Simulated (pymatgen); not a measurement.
# What a change of the lattice constants does to the lines of Li₂MnO₃

Li₂MnO₃, monoclinic, space group C2/m (No. 12); a = 4.917 Å, b = 8.507 Å, c = 5.012 Å and β = 109.4°. Kinematic patterns for Cu Kα radiation (1.5418 Å), computed for this cell and for copies with all axes scaled by −2.0 % and +0.5 %.

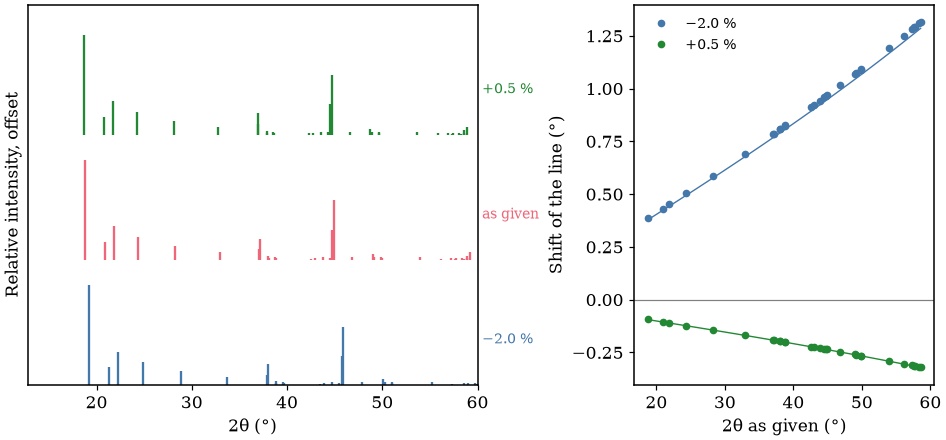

When every axis shrinks by 2.0 %, (001) at 18.77° moves by 0.39° and (003) at 58.57° by 1.32°. Differentiating Bragg's law gives Δ(2θ) = −2 tan θ · Δd/d (the curves on the right), so the same strain shifts lines at high angles most. That's why lattice constants are best taken from them.

What the underlying runs cost (pymatgen, X-ray powder pattern, Li2MnO3): 3 runs, 1.5 to 1.6 s each, on 1 thread of Arm Neoverse V1, shared host.
